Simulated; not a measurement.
## MoSi₂: single-point calculation

The run: single-point calculation of MoSi₂ (I4/mmm, 3 atoms in the cell). Method and program: DFT PBE, scalar-relativistic, plane waves, PAW, no spin polarisation.

The structure derives from an entry of the Crystallography Open Database. It belongs to a series of runs on one base structure; here: structure reported for this formula (I4/mmm, No. 139). Figures and captions count atoms from 1; the log counts them from 0 in places.

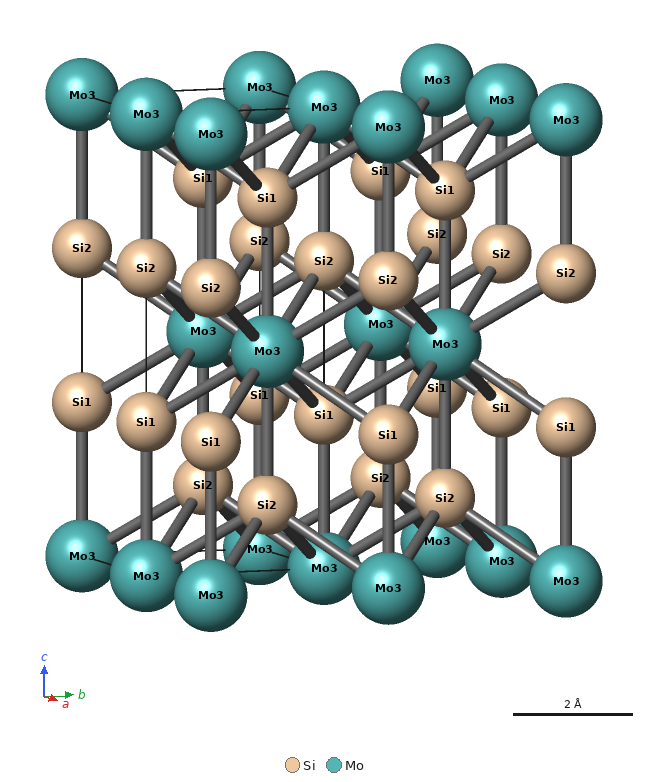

Fig. 1: The structure as given in the input (ball-and-stick view of the cell 2 times as large as that of the calculation, set on its symmetry axes, repeated 2 × 2 × 1, seen slightly off an axis; atoms are numbered from 1 in the order of the input).

Summary:

- outcome: converged
- space group (tolerance 0.01 Å): I4/mmm (139)
- electrons treated: 22
- free energy: −6229.1193 eV
- Fermi energy: 15.901 eV
- gap on the k-point mesh: none (metallic)
- pressure: 2.22 GPa
- largest force (length of the vector): 0.318 eV/Å
- hardware: 1 thread of Intel Xeon (Granite Rapids), 192 GiB of memory available, shared host
- wall time: 1.4 s
- peak memory: 0.37 GiB

The input:
```yaml
crystal:
  lattice:
    - [-1.6, 1.6, 3.9305]
    - [1.6, -1.6, 3.9305]
    - [1.6, 1.6, -3.9305]
  atoms:
    - { symbol: Si, position: [0.333, 0.333, 0.0] }
    - { symbol: Si, position: [0.667, 0.667, 0.0] }
    - { symbol: Mo, position: [0.0, 0.0, 0.0] }
basis:
  ecutwfc: 420
kpoints:
  mp_grid: { grid: [8, 8, 8] }
hamiltonian:
  xc: pbe
scf:
  occupations: { method: gaussian, width: 0.1 }
  lower_state_search: "off"
output:
  forces: true
  stress: true
  eigenvalues: true
```

Launch command:
```bash
dft run input.yaml --threads 1 --pin off --max-ram 2560MiB --backend cpu --events-out ev --progress --plain --runs-dir out
```

Output:
```
basis.fft_grid_basis auto: the FFT boxes are laid along the combinations [[1, 0, 1], [0, 1, 1], [0, 0, 1]] of the cell's own vectors, 3.200, 3.200 and 4.535 Å long. The dense box has 24×24×32 points. Along the cell's own vectors, as sized, it would have 32×32×32, 1.78 times as many. Of the 16 symmetry operations that the crystal satisfies within crystal.symmetry.tolerance (time reversal apart; of a slab, those that keep its plane) the dense box along the cell's own vectors carries 16, and the one as laid loses 12 of those. basis.fft_grid_basis: typed keeps the cell's own vectors: state it where this run's energies or levels are differenced outside the engine with another run's, or held beside a run that keeps those vectors.
Engine: dft, x86_64-unknown-linux-gnu
Pseudopotentials: kind: paw
Pseudopotential: Si, paw, valence charge 4, recommended cutoff 420 eV (normal), Si.paw
Pseudopotential: Mo, paw, valence charge 14, recommended cutoff 420 eV (normal), Mo.paw
Functional definition: PBE
  parameter kappa = 0.804
  parameter beta = 0.06672455060314922
  exchange = pbe_x(kappa = kappa, mu = beta*pi^2/3)
  correlation = pbe_c(beta = beta)
Crystal: 3 atoms, lattice volume = 40.248 Å³
Basis set: ecut = 420 eV, 769 PW (Γ), FFT grids on a1+a3, a2+a3, a3, exchange–correlation on 48×48×64 points (8 copies of the dense FFT grid, shifted against one another)
Bands: 15, of which v1, the nominal top of the filled ones, is band 11 counted from 1 (10 counted from 0)
Symmetry: 16 space group operations
Space group: I4/mmm (ITA 139), of the structure as read, at distance tolerance 3.4e-5 Å
k-points: 59 of 512
Non-local potential: Si, projectors of the file, l = 0: 2, l = 1: 2, l = 2: 2
Non-local potential: Mo, projectors of the file, l = 0: 3, l = 1: 2, l = 2: 2, l = 3: 1
PAW form: soft (Blöchl's): semilocal exchange-correlation on the pseudo side does not see the compensation charge
PAW one-centre angular grid: Si, 110 points (default); XC on 64 Gauss nodes
PAW one-centre angular grid: Mo, 590 points (default); XC on 64 Gauss nodes
Initial density: superposition of atomic densities (neutral atoms: chi_scale 0, normalization atom), corrected by the library's trained network
Initial wavefunctions: pseudopotential atomic-orbital guess
Functional: x = pbe(κ = 0.804, μ = 0.2195149727645171), c = pbe(β = 0.06672455060314922)
SCF iter   1: F=—  HF=-6229.120403 eV  |F-HF|=—  |Δ(HF+E_count)|=         —  Δρ=4.24e-3  dr2=6.63e-3  ethr=1.77e-3  ⟨swp⟩=5.0  Hψ=4957  notcnv=0
preconditioner: auto → none  [insulator: Δε(μ)=0.168 eV  Ē_g=7.724 eV  σ=0.100 eV  W_gap=0.66  n_scr=10 (ndim 8)  ℏωp=21.9 eV  f_vac=0.000  D(μ)=0.22/eV (n_scr^D=0)  ε∞_Penn≈9.0]
SCF iter   2: F=—  HF=-6229.119164 eV  |F-HF|=—  |Δ(HF+E_count)|=   1.24e-3  Δρ=1.69e-3  dr2=3.91e-4  ethr=3.01e-5  ⟨swp⟩=2.3  Hψ=1875  notcnv=0
SCF iter   3: F=—  HF=-6229.119290 eV  |F-HF|=—  |Δ(HF+E_count)|=   1.25e-4  Δρ=6.50e-4  dr2=4.65e-5  ethr=1.78e-6  ⟨swp⟩=2.0  Hψ=1189  notcnv=0
SCF iter   4: F=—  HF=-6229.119315 eV  |F-HF|=—  |Δ(HF+E_count)|=   2.51e-5  Δρ=9.02e-5  dr2=8.18e-7  ethr=2.11e-7  ⟨swp⟩=2.0  Hψ=1386  notcnv=0
iter 5 did not close the SCF: its close was put off for the readings that it lacked (scf_convergence_deferred on its scf_iter line)
SCF iter   5: F=-6229.119316 eV  HF=-6229.119316 eV  |F-HF|=5.17e-9  |Δ(HF+E_count)|=   8.97e-7  Δρ=7.00e-6  dr2=1.30e-8  ethr=3.72e-9  ⟨swp⟩=2.0  Hψ=1531  notcnv=0
SCF iter   6: F=-6229.119316 eV  HF=-6229.119316 eV  |F-HF|=2.21e-10  |Δ(HF+E_count)|=   1.68e-9  Δρ=1.83e-6  dr2=3.47e-10  ethr=5.91e-11  ⟨swp⟩=2.2  Hψ=2915  notcnv=0
SCF 1 converged in 6 iterations: F = -6229.119316 eV  dr2 = 3.47e-10
  greatest PAW one-centre occupation: 0.998 electrons in one spin orbital (limit 2), on the Mo atom at site 2 (counted from 0), in its partial waves of l = 0
SCF converged after 6 iterations
Free energy (F): -6229.119316 eV
Harris-Foulkes:  -6229.119316 eV  (|F-HF|=2.21e-10)
Internal energy: -6229.118443 eV  (E = F + TS)
E sigma→0 (E₀):  -6229.118879 eV
Entropy (-TS):   -0.000873 eV (-0.291 meV/atom)
Fermi energy:    15.901223 eV
--- Per-component energies (eV) ---
  E_band       = -46.565977
  E_kinetic    = 531.247475
  E_local      = -1147.782162  (includes V_loc(G=0)·N_el)
  E_nonlocal   = 192.663776
  E_hartree    = 427.544936
  E_xc         = -298.473692
  E_vxc        = -328.824875  (∫ρ·V_xc dr)
  E_paw        = -4226.796698  (= ΣΔE_a)
  E_vpaw       = -148.960419  (= ΣTr[D̂ρ^β])
  E_aug_tail   = 0.000041  (compensation charges beyond the density's cutoff)
  E_ewald      = -1707.522119
  E_smearing   = -0.000873  (= −TS)
  E_closure    = 0.000000  (closes the sum)
  Σ components = -6229.119316   (vs F -6229.119316, Δ=0.00e0)
--- Forces (eV/Å), atoms counted from 1 ---
  atom   1  Si     0.00000000     0.00000000     0.31781011
  atom   2  Si    -0.00000000     0.00000000    -0.31781011
  atom   3  Mo     0.00000000     0.00000000    -0.00000000
  max |Σ_I F_I| component: 5.55e-17 eV/Å
--- Stress (GPa, compression-positive) ---
        2.740595       0.000000      -0.000000
        0.000000       2.740595       0.000000
        0.000000       0.000000       1.184382
  P = ⅓ Tr σ = 2.2219 GPa (22.219 kbar)
--- Band table (eV; the first three rows and the last of 59) ---
  k-point 0: bands = ["-44.7446", "-18.9128", "-18.8038", "-18.8038", "2.5239", "9.6483", "12.5179", "12.9735", "13.3264", "13.3264", "16.4036", "19.0564", "19.0933", "19.6241", "19.6241"]
  k-point 1: bands = ["-44.7393", "-18.9054", "-18.8403", "-18.8355", "3.0010", "10.0542", "11.4971", "12.2913", "13.1176", "14.3785", "14.9274", "18.2398", "19.3505", "19.6105", "19.7912"]
  k-point 2: bands = ["-44.7265", "-18.9216", "-18.9114", "-18.8880", "4.3237", "10.5212", "10.7094", "10.7538", "13.2999", "13.5931", "14.2675", "18.8053", "19.3073", "19.5735", "19.7144"]
  k-point 58: bands = ["-44.7441", "-18.9368", "-18.8054", "-18.8054", "4.3425", "5.9908", "12.4914", "13.6981", "15.3993", "15.3993", "15.4569", "15.4569", "16.5382", "20.6029", "21.1396"]
```

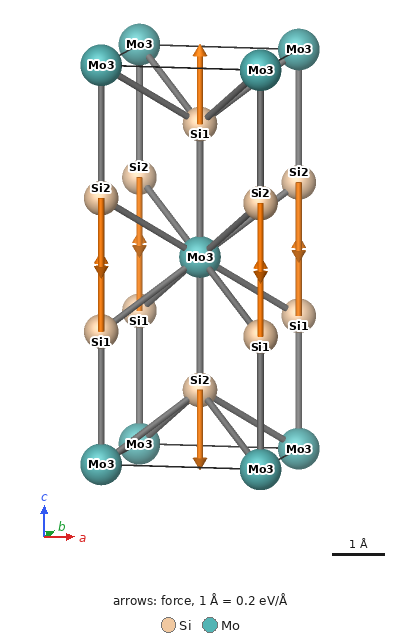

Fig. 2: Forces on the atoms as orange arrows (ball-and-stick view of the cell 2 times as large as that of the calculation, set on its symmetry axes, seen slightly off an axis; atoms are numbered from 1 in the order of the input). The largest act on Si1, Si2 (0.32 eV/Å). The geometry is not a stationary point of this energy.

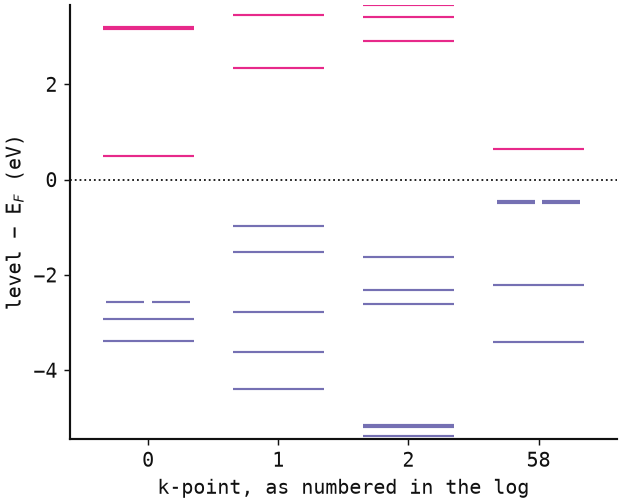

Fig. 3: Kohn–Sham levels near the Fermi level (dotted) at the few k-points that the log prints; levels within 0.02 eV of each other stand side by side. The system is metallic on the full mesh.
